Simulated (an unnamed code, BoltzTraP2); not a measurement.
## Band extrema and thermoelectric coefficients of Ga2AsP

How do electrons and holes move in Ga2AsP? Find the band edges, their curvature and the transport coefficients against doping.

Calculated with the unnamed code; DFT PBEsol, scalar-relativistic, plane waves, PAW.

### Step 1. The structure

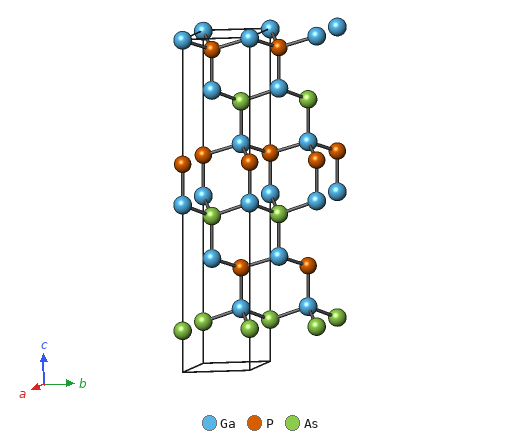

The cell as given, slightly off an axis (gallium blue, phosphorus orange, arsenic green). 1×2×1 cells are drawn. This picture shows the conventional cell, with its axes. Bonds to atoms that aren't drawn are left out. Some periodic images of atoms are drawn too.

### Step 2. A first look on a coarse mesh

A cheap first run: it tells metal from semiconductor and sets the mesh and the occupations of what follows.

File input.yaml:

```yaml
crystal:
  lattice:
    - [1.965109, 1.134556, 6.417265]
    - [-1.965109, 1.134556, 6.417265]
    - [0.0, -2.269113, 6.417265]
  atoms:
    - { symbol: Ga, position: [0.002444, 0.002444, 0.002444] }
    - { symbol: Ga, position: [0.497509, 0.497509, 0.497509] }
    - { symbol: P, position: [0.37498, 0.37498, 0.37498] }
    - { symbol: As, position: [0.875067, 0.875067, 0.875067] }
kpoints:
  mp_grid: { grid: [6, 6, 6] }
hamiltonian:
  xc: pbesol
scf:
  occupations: { method: gaussian, width: 0.1 }
output:
  forces: true
  stress: true
  eigenvalues: true
```

On the command line:

```
$ dft run input.yaml --threads 2 --pin off --max-ram 5120MiB --backend cpu --events-out ev --progress --plain --runs-dir out
```

Numbers of over 12 decimals in the logs are rounded to 6 here.

The log of the run:

```text
basis.fft_grid_basis auto: the FFT boxes are laid along the combinations [[1, 0, -1], [0, 1, -1], [0, 0, 1]] of the cell's own vectors, 3.930, 3.930 and 6.807 Å long. The dense box has 27×27×48 points. Along the cell's own vectors, as sized, it would have 48×48×48, 3.16 times as many. Of the 6 symmetry operations that the crystal satisfies within crystal.symmetry.tolerance (time reversal apart; of a slab, those that  [...]
Engine: dft, x86_64-unknown-linux-gnu
Pseudopotentials: kind: paw
Pseudopotential: Ga, paw, valence charge 13, recommended cutoff 420 eV (normal), Ga.paw
Pseudopotential: P, paw, valence charge 5, recommended cutoff 420 eV (normal), P.paw
Pseudopotential: As, paw, valence charge 15, recommended cutoff 420 eV (normal), As.paw
Functional definition: PBEsol
  exchange = pbesol_x
  correlation = pbesol_c
Crystal: 4 atoms, lattice volume = 85.845 Å³
Basis set: ecut = 420 eV, 1701 PW (Γ), FFT grids on a1−a3, a2−a3, a3, exchange–correlation on 54×54×96 points (8 copies of the dense FFT grid, shifted against one another)
Bands: 28, of which v1, the nominal top of the filled ones, is band 23 counted from 1 (22 counted from 0)
Symmetry: 6 space group operations
Space group: R3m (ITA 160), of the structure as read, at distance tolerance 4.4e-5 Å
k-points: 32 of 216 (time reversal used)
Non-local potential: Ga, projectors of the file, l = 0: 2, l = 1: 2, l = 2: 3, l = 3: 1
Non-local potential: P, projectors of the file, l = 0: 2, l = 1: 2, l = 2: 2
Non-local potential: As, projectors of the file, l = 0: 2, l = 1: 2, l = 2: 3, l = 3: 1
PAW form: soft (Blöchl's): semilocal exchange-correlation on the pseudo side does not see the compensation charge
PAW frozen core: Ga, regenerated for the run's functional, and the local potential with it (the file was generated under x = pbe(κ = 0.804, μ = 0.219515), c = pbe(β = 0.066725))
PAW frozen core: P, regenerated for the run's functional, and the local potential with it (the file was generated under x = pbe(κ = 0.804, μ = 0.219515), c = pbe(β = 0.066725))
PAW frozen core: As, regenerated for the run's functional, and the local potential with it (the file was generated under x = pbe(κ = 0.804, μ = 0.219515), c = pbe(β = 0.066725))
PAW one-centre angular grid: Ga, 590 points (default); XC on 64 Gauss nodes
PAW one-centre angular grid: P, 110 points (default); XC on 64 Gauss nodes
PAW one-centre angular grid: As, 590 points (default); XC on 64 Gauss nodes
Initial density: superposition of atomic densities (neutral atoms: chi_scale 0, normalization atom), corrected by the library's trained network
Initial wavefunctions: pseudopotential atomic-orbital guess
Functional: x = pbesol(κ = 0.804, μ = 0.123457), c = pbesol(β = 0.046)
SCF iter   1: F=—  HF=-13040.865090 eV  |F-HF|=—  |Δ(HF+E_count)|=         —  Δρ=3.87e-3  dr2=2.28e-2  ethr=1.77e-3  ⟨swp⟩=6.3  Hψ=3907  notcnv=0
preconditioner: auto → Resta (q_TF=auto, 2.459 Å⁻¹)  ε∞=3.9  [insulator: Δε(μ)=0.938 eV  Ē_g=14.179 eV  σ=0.100 eV  W_gap=1.00  n_scr=22 (ndim 8)  ℏωp=24.0 eV  f_vac=0.043  D(μ)=0.00/eV (n_scr^D=0)  ε∞_Penn≈3.9]
SCF iter   2: F=—  HF=-13040.856885 eV  |F-HF|=—  |Δ(HF+E_count)|=   8.21e-3  Δρ=1.90e-3  dr2=4.59e-3  ethr=4.95e-5  ⟨swp⟩=2.1  Hψ=1347  notcnv=0
SCF iter   3: F=—  HF=-13040.856253 eV  |F-HF|=—  |Δ(HF+E_count)|=   6.33e-4  Δρ=7.06e-4  dr2=4.80e-4  ethr=9.99e-6  ⟨swp⟩=2.0  Hψ=1444  notcnv=0
SCF iter   4: F=—  HF=-13040.856140 eV  |F-HF|=—  |Δ(HF+E_count)|=   1.13e-4  Δρ=3.13e-4  dr2=1.47e-4  ethr=1.04e-6  ⟨swp⟩=2.0  Hψ=1444  notcnv=0
SCF iter   5: F=—  HF=-13040.856167 eV  |F-HF|=—  |Δ(HF+E_count)|=   2.66e-5  Δρ=1.04e-4  dr2=1.40e-5  ethr=3.19e-7  ⟨swp⟩=2.0  Hψ=1443  notcnv=0
SCF iter   6: F=—  HF=-13040.856179 eV  |F-HF|=—  |Δ(HF+E_count)|=   1.26e-5  Δρ=2.29e-5  dr2=4.48e-7  ethr=3.05e-8  ⟨swp⟩=2.3  Hψ=1449  notcnv=0
SCF iter   7: F=-13040.856180 eV  HF=-13040.856180 eV  |F-HF|=5.98e-8  |Δ(HF+E_count)|=   7.67e-7  Δρ=6.47e-6  dr2=3.91e-8  ethr=2.17e-10  ⟨swp⟩=9.9  Hψ=4861  notcnv=0
SCF 1 converged in 7 iterations: F = -13040.856180 eV  dr2 = 3.91e-8
  greatest PAW one-centre occupation: 0.999 electrons in one spin orbital (limit 2), on the As atom at site 3 (counted from 0), in its partial waves of l = 2
SCF converged after 7 iterations
Free energy (F): -13040.856180 eV
Harris-Foulkes:  -13040.856180 eV  (|F-HF|=5.98e-8)
Internal energy: -13040.856180 eV  (E = F + TS)
E sigma→0 (E₀):  -13040.856180 eV
Fermi energy:    8.074545 eV
--- Per-component energies (eV) ---
  E_band       = -379.661042
  E_kinetic    = 405.295580
  E_local      = -6391.708683  (includes V_loc(G=0)·N_el)
  E_nonlocal   = 217.816442
  E_hartree    = 3122.513671
  E_xc         = -276.749811
  E_vxc        = -256.245231  (∫ρ·V_xc dr)
  E_paw        = -6246.588652  (= ΣΔE_a)
  E_vpaw       = -599.833865  (= ΣTr[D̂ρ^β])
  E_aug_tail   = -0.000233  (compensation charges beyond the density's cutoff)
  E_ewald      = -3874.172975
  E_core_change = 2.738480  (= ΣΔE_core)
  E_smearing   = -0.000000  (= −TS)
  E_closure    = 0.000000  (closes the sum)
  Σ components = -13040.856180   (vs F -13040.856180, Δ=0.00e0)
--- Forces (eV/Å), atoms counted from 1 ---
  atom   1  Ga     0.00000000    -0.00000000     0.01026082
  atom   2  Ga     0.00000000     0.00000000    -0.00867036
  atom   3  P     -0.00000000     0.00000000    -0.02371192
  atom   4  As     0.00000000    -0.00000000     0.02212083
  max |Σ_I F_I| component: 6.31e-7 eV/Å
--- Stress (GPa, compression-positive) ---
       -0.380411       0.000000       0.000000
        0.000000      -0.380411       0.000000
        0.000000       0.000000      -0.462777
  P = ⅓ Tr σ = -0.4079 GPa (-4.079 kbar)
--- Band table (eV; the first three rows and the last of 32) ---
  k-point 0: bands = [... 19 lower, 6.3102, 7.5055, 7.6084, 7.6084, 8.5333, 8.7843, 11.2257, 11.2257, ... 1 higher]
  k-point 1: bands = [... 19 lower, 5.3589, 5.9659, 6.9549, 6.9567, 9.8424, 10.1552, 10.9684, 11.9469, ... 1 higher]
  k-point 2: bands = [... 19 lower, 3.5008, 5.4509, 5.6671, 6.0645, 9.6885, 10.2119, 11.4611, 13.0990, ... 1 higher]
  k-point 31: bands = [... 19 lower, 6.5522, 6.5522, 7.1481, 7.1481, 9.0057, 9.4629, 11.8918, 11.8918, ... 1 higher]
```

Run time: 3.7 s. Hardware: 2 threads of Intel Xeon Platinum 8488C (Sapphire Rapids), shared host; peak memory 0.42 GiB; 6.1 s of CPU time.

This step gave:

| Quantity | Value |
| --- | --- |
| free energy | -13040.8562 eV |
| pressure | -0.4079 GPa |
| energy per atom | -3260.2140 eV |
| volume per atom | 21.46 Å³ |
| VBM k | 0, 0, 0 |
| CBM k | 0, 0, 0 |
| gap on the ground-state mesh | 0.9249 eV |
| direct gap on the ground-state mesh | 0.9249 eV |

The cell starts near rest (-0.4 GPa), and the mesh shows a gap of 0.92 eV.

### Step 3. Relaxing the structure

Band edges move by tens of meV for each per cent of volume, so cell and ions are relaxed before anything is read from the bands.

input.yaml, the sections that differ from step 2:

```yaml
kpoints:
  mp_grid: { grid: [9, 9, 9] }
scf:
  occupations: { method: gaussian, width: 0.02 }
output:
  forces: true
  stress: true
  eigenvalues: true
  write_density: true
  write_potential: true
  elf: true
  volumetric_format: npy
relax:
  adjacent_minimum: "off"
  f_tol: 0.005
  max_steps: 80
  cell: { stress_tol: 0.05 }
# crystal, hamiltonian: as in step 2
```

The log of the run:

```text
[...]
Crystal: 4 atoms, lattice volume = 85.845 Å³
Basis set: ecut = 420 eV, 1701 PW (Γ), FFT grids on a1−a2, a2, −a2+a3, exchange–correlation on 54×96×54 points (8 copies of the dense FFT grid, shifted against one another)
Bands: 28, of which v1, the nominal top of the filled ones, is band 23 counted from 1 (22 counted from 0)
Symmetry: 6 space group operations
[...]
k-points: 85 of 729 (time reversal used)
[...]
SCF iter   1: F=—  HF=-13040.886039 eV  |F-HF|=—  |Δ(HF+E_count)|=         —  Δρ=4.07e-3  dr2=2.49e-2  ethr=1.77e-3  ⟨swp⟩=6.9  Hψ=10671  notcnv=0
[...]
SCF iter   8: F=-13040.876464 eV  HF=-13040.876464 eV  |F-HF|=6.43e-9  |Δ(HF+E_count)|=   6.69e-9  Δρ=2.33e-6  dr2=2.83e-9  ethr=1.10e-10  ⟨swp⟩=8.1  Hψ=16408  notcnv=0
SCF 1 converged in 8 iterations: F = -13040.876464 eV  dr2 = 2.83e-9
[...]
relax step   1: F+E_penalty+E_count = -13040.87646361 eV  Δ(F+E_penalty+E_count) = +0.000e0 eV  max|allowed force component| = 2.374e-2 eV/Å  Δτ_max = 0.0000 Å  P = -0.407 GPa  Ω = 85.845 Å³  (8 SCF iters, dr2 threshold 1.00e-7 eV, accepted)
Crystal: 4 atoms, lattice volume = 85.482 Å³
[...]
iter 1 solved again at ethr=1.25e-7 eV; its pass at ethr=3.10e-3 eV (dr2=5.76e-5 eV) is discarded
[...]
SCF iter   4: F=-13040.877181 eV  HF=-13040.877181 eV  |F-HF|=1.06e-7  |Δ(HF+E_count)|=   4.88e-8  Δρ=1.54e-5  dr2=2.12e-7  ethr=8.70e-10  ⟨swp⟩=11.2  Hψ=22320  notcnv=0
SCF 2 converged in 4 iterations: F = -13040.877181 eV  dr2 = 2.12e-7
relax step   2: F+E_penalty+E_count = -13040.87718062 eV  Δ(F+E_penalty+E_count) = -7.170e-4 eV  max|allowed force component| = 7.054e-3 eV/Å  Δτ_max = 0.0028 Å  P = -0.093 GPa  Ω = 85.482 Å³  energy of the carried Pulay correction = +7.827e-5 eV  (4 SCF iters, dr2 threshold 4.00e-7 eV, accepted)
Crystal: 4 atoms, lattice volume = 85.373 Å³
[...]
SCF iter   5: F=-13040.877237 eV  HF=-13040.877237 eV  |F-HF|=3.59e-9  |Δ(HF+E_count)|=   1.26e-9  Δρ=2.12e-6  dr2=2.88e-9  ethr=5.11e-11  ⟨swp⟩=9.0  Hψ=15402  notcnv=0
SCF 3 converged in 5 iterations: F = -13040.877237 eV  dr2 = 2.88e-9
relax step   3: F+E_penalty+E_count = -13040.87723733 eV  Δ(F+E_penalty+E_count) = -5.672e-5 eV  max|allowed force component| = 1.329e-3 eV/Å  Δτ_max = 0.0005 Å  P = +0.004 GPa  Ω = 85.373 Å³  energy of the carried Pulay correction = +1.017e-4 eV  (5 SCF iters, dr2 threshold 2.35e-8 eV, accepted)
[...]
SCF iter   1: F=—  HF=-13040.877128 eV  |F-HF|=—  |Δ(HF+E_count)|=         —  Δρ=7.62e-6  dr2=1.61e-8  ethr=5.15e-7  ⟨swp⟩=3.1  Hψ=16088  notcnv=0
eigensolver tolerance schedule: the retry pair's looser diagonalisation over-reported the residual by 14670.99 of it (diagonalisation noise at an unbounded share of the residual, at the tolerance the schedule requests for it); recorded, not acted on — ethr = c·dr2/N_el stays at c = 1.0e-1
SCF iter   2: F=—  HF=-13040.877128 eV  |F-HF|=—  |Δ(HF+E_count)|=   3.99e-7  Δρ=4.35e-6  dr2=6.55e-9  ethr=3.51e-11  ⟨swp⟩=3.9  Hψ=6165  notcnv=0
[...]
SCF iter   5: F=-13040.877128 eV  HF=-13040.877128 eV  |F-HF|=2.73e-11  |Δ(HF+E_count)|=  5.82e-11  Δρ=1.56e-7  dr2=2.49e-11  ethr=1.00e-12  ⟨swp⟩=6.9  Hψ=12332  notcnv=0
SCF 4 converged in 5 iterations: F = -13040.877128 eV  dr2 = 2.49e-11
relax step   4: F+E_penalty+E_count = -13040.87712832 eV  Δ(F+E_penalty+E_count) = +1.090e-4 eV  max|allowed force component| = 1.323e-3 eV/Å  Δτ_max = 0.0000 Å  P = +0.004 GPa  Ω = 85.373 Å³  stress off target by 1.03e-2 GPa  SCF on the basis re-selected at this cell (its energy is not comparable with the rows above)  (5 SCF iters)
basis re-selected at this cell: Δ(F+E_penalty+E_count) = +1.090e-4 eV, ΔP = -0.000 GPa vs the last step (what re-selecting the basis moved, of the pressure what is left beyond the Pulay correction that the steps carried, after the strain that the cell walked since its last selection, with what the two solves' SCF thresholds leave and, on support functions, any second-order correction that the steps lacked; it is no m [...]
SCF converged after 5 iterations
Free energy (F): -13040.877128 eV
[...]
Internal energy: -13040.877128 eV  (E = F + TS)
E sigma→0 (E₀):  -13040.877128 eV
Fermi energy:    8.160739 eV
[...]
--- Forces (eV/Å), atoms counted from 1 ---
  atom   1  Ga     0.00000000     0.00000000    -0.00012219
  atom   2  Ga     0.00000000     0.00000000    -0.00021971
  atom   3  P     -0.00000000     0.00000000    -0.00098154
  atom   4  As     0.00000000    -0.00000000     0.00132350
  max |Σ_I F_I| component: 6.21e-8 eV/Å
--- Stress (GPa, compression-positive) ---
        0.000825       0.000000       0.000000
        0.000000       0.000825      -0.000000
        0.000000      -0.000000       0.010267
  P = ⅓ Tr σ = 0.0040 GPa (0.040 kbar)
--- Band table (eV; the first three rows and the last of 85) ---
  k-point 0: bands = [... 19 lower, 6.3690, 7.5709, 7.6826, 7.6826, 8.6386, 8.8828, 11.2953, 11.2953, ... 1 higher]
  k-point 1: bands = [... 19 lower, 6.1962, 6.3137, 7.3160, 7.3439, 9.5488, 9.8400, 11.1239, 11.7657, ... 1 higher]
  k-point 2: bands = [... 19 lower, 4.5859, 5.8301, 6.6376, 6.6956, 9.9881, 10.4046, 11.0919, 12.5529, ... 1 higher]
  k-point 84: bands = [... 19 lower, 5.6923, 6.2948, 6.4810, 7.1412, 9.8314, 10.4335, 11.3887, 12.1275, ... 1 higher]
--- Relaxed structure (3 steps of the walk, 3 accepted, 1 SCFs on fresh bases) ---
  F+E_penalty+E_count = -13040.87712832 eV   max|allowed force component| = 1.323e-3 eV/Å   (the final SCF, on the basis selected at the relaxed cell)
  cell:  # Å, volume = 85.3729 Å³
    - [1.961109, 1.132247, 6.408054]
    - [-1.961109, 1.132247, 6.408054]
    - [0, -2.264494, 6.408054]
  atoms:
    - { symbol: Ga, position: [0.00249829, 0.00249829, 0.00249829] }
    - { symbol: Ga, position: [0.497428, 0.497428, 0.497428] }
    - { symbol: P, position: [0.374886, 0.374886, 0.374886] }
    - { symbol: As, position: [0.875188, 0.875188, 0.875188] }
```

It took 29 s on 2 threads; peak memory 0.55 GiB; 57 s of CPU time.

Relaxation path:

```csv
step,energy less that of the first step (eV),largest force component (eV/Å),pressure (GPa),volume (Å³)
1,0.0000,0.0237,-0.41,85.84
2,-0.0007,0.0071,-0.09,85.48
3,-0.0008,0.0013,0.00,85.37
4*,-0.0007,0.0013,0.00,85.37
```

Relaxation steps marked * repeat the geometry before them on a plane-wave basis chosen anew for their cell, so energy and pressure can jump there.

The run keeps the 6 symmetry operations that it works with, so distortions that break them were not tested.

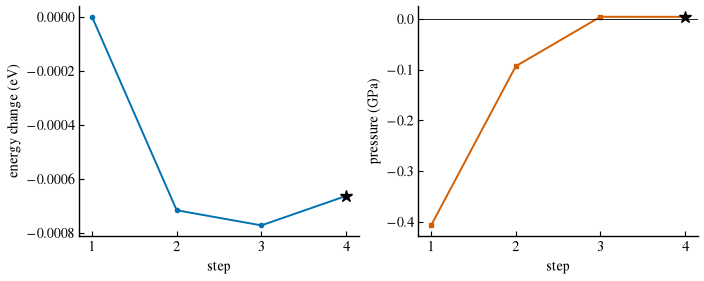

Energy and pressure along the relaxation. Stars mark steps on a basis chosen anew.

| conventional cell, symmetrised | before | after | change |
| --- | --- | --- | --- |
| a (Å) | 3.930 | 3.922 | -0.2 % |
| b (Å) | 3.930 | 3.922 | -0.2 % |
| c (Å) | 19.252 | 19.224 | -0.1 % |
| volume (Å³/atom) | 21.46 | 21.34 | -0.5 % |

The relaxed structure:

```xyz
4
Lattice="1.9611 1.1322 6.4081 -1.9611 1.1322 6.4081 0.0000 -2.2645 6.4081" Properties=species:S:1:pos:R:3 pbc="T T T"
Ga    0.0000    0.0000    0.0480
Ga    0.0000    0.0000    9.5626
P     0.0000    0.0000    7.2069
As    0.0000    0.0000   16.8248
```

Numbers from this step:

| Property | Result |
| --- | --- |
| free energy | -13040.8771 eV |
| pressure | 0.003972 GPa |
| energy per atom | -3260.2193 eV |
| volume per atom | 21.34 Å³ |
| gap on the ground-state mesh | 0.9560 eV |
| direct gap on the ground-state mesh | 0.9560 eV |

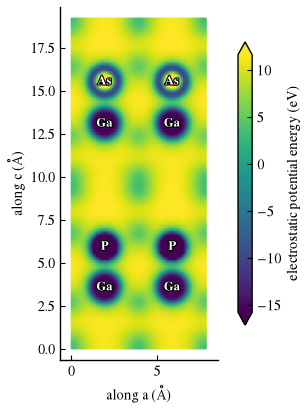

Electrostatic potential energy in the ac plane of the conventional cell at fractional y = 0.000, with atoms of Ga and P and As within 0.2 Å of it. With pseudopotentials it is smooth inside the atoms' cores, unlike the true potential. The map starts off the cell's origin, so that atoms lie inside it.

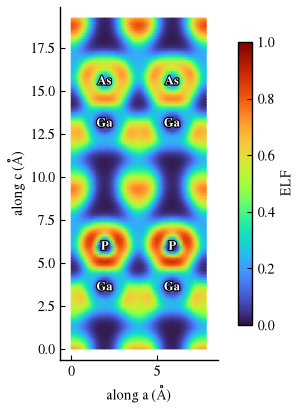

ELF in the ac plane of the conventional cell at fractional y = 0.000, with atoms of Ga and P and As within 0.2 Å of it. It is the smooth field of the valence electrons, not physical close to the nuclei. The map starts off the cell's origin, so that atoms lie inside it.

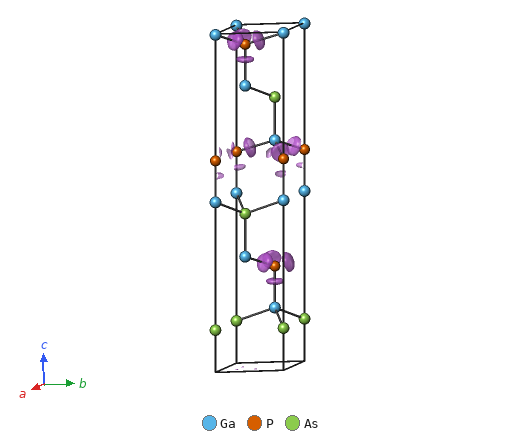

Surface of ELF = 0.82. Bonds to atoms that aren't drawn are left out.

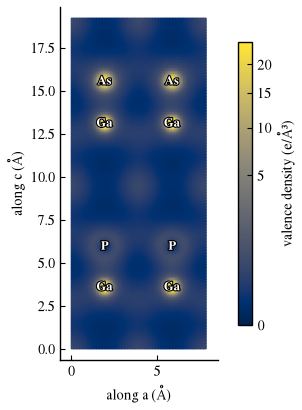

Valence density in the ac plane of the conventional cell at fractional y = 0.000, with atoms of Ga and P and As within 0.2 Å of it. It is the smooth field of the valence electrons, not physical close to the nuclei. The map starts off the cell's origin, so that atoms lie inside it. The colour scale is stretched toward low values.

### Step 4. Tight relaxation

The runs that follow take small differences, which need a base closer to rest than an ordinary relaxation gives.

File input.yaml:

```yaml
crystal:
  lattice:
    - [1.9611088833, 1.1322465752, 6.4080537912]
    - [-1.9611088833, 1.1322465752, 6.4080537912]
    - [0.0, -2.2644936498, 6.408053703]
  atoms:
    - { symbol: Ga, position: [0.0024982906, 0.0024982906, 0.0024982906] }
    - { symbol: Ga, position: [0.4974280254, 0.4974280254, 0.4974280254] }
    - { symbol: P, position: [0.3748859362, 0.3748859362, 0.3748859362] }
    - { symbol: As, position: [0.8751877478, 0.8751877478, 0.8751877478] }
kpoints:
  mp_grid: { grid: [9, 9, 9] }
hamiltonian:
  xc: pbesol
scf:
  occupations: { method: fixed }
output:
  forces: true
  stress: true
  eigenvalues: true
relax:
  adjacent_minimum: "off"
  f_tol: 0.001
  max_steps: 60
  cell: { stress_tol: 0.01 }
```

The log of the run:

```text
[...]
Crystal: 4 atoms, lattice volume = 85.373 Å³
Basis set: ecut = 420 eV, 1701 PW (Γ), FFT grids on a1−a3, a2−a3, a3, exchange–correlation on 54×54×96 points (8 copies of the dense FFT grid, shifted against one another)
Bands: 28, of which v1, the nominal top of the filled ones, is band 23 counted from 1 (22 counted from 0)
Symmetry: 6 space group operations
[...]
--- Relaxed structure (2 steps of the walk, 2 accepted, 1 SCFs on fresh bases) ---
[...]
cell:  # Å, volume = 85.3760 Å³
    - [1.961064, 1.132221, 6.408572]
    - [-1.961064, 1.132221, 6.408572]
    - [0, -2.264442, 6.408572]
  atoms:
    - { symbol: Ga, position: [0.00249574, 0.00249574, 0.00249574] }
    - { symbol: Ga, position: [0.497423, 0.497423, 0.497423] }
    - { symbol: P, position: [0.374885, 0.374885, 0.374885] }
    - { symbol: As, position: [0.875196, 0.875196, 0.875196] }
[key lines of the parts left out:]
SCF converged after 6 iterations
Free energy (F): -13040.877128 eV
Fermi energy:    7.682648 eV
P = ⅓ Tr σ = 0.0010 GPa (0.010 kbar)
```

Run time: 21 s. Hardware: 2 threads; peak memory 0.55 GiB; 41 s of CPU time.

Little changed from the start: no atom moved by 0.005 Å and no cell edge by 0.1 %.

Numbers from this step:

```yaml
pressure: 9.75e-4 GPa
gap_on_the_ground_state_mesh: 0.9554 eV
direct_gap_on_the_ground_state_mesh: 0.9554 eV
```

(Continued in part 2 of 3.)

[Launcher and loader lines and one remark on files are left out of these logs.]

[Logs are printed without paths, hosts, clocks, repeated set-up lines and the standing remarks that a program may print on its own settings, such as how far it seeks lower states.]

[Hosts, paths, dates, database ids (printed as entryN), source tags and the programs' standing remarks are cut or masked in the printed files.]
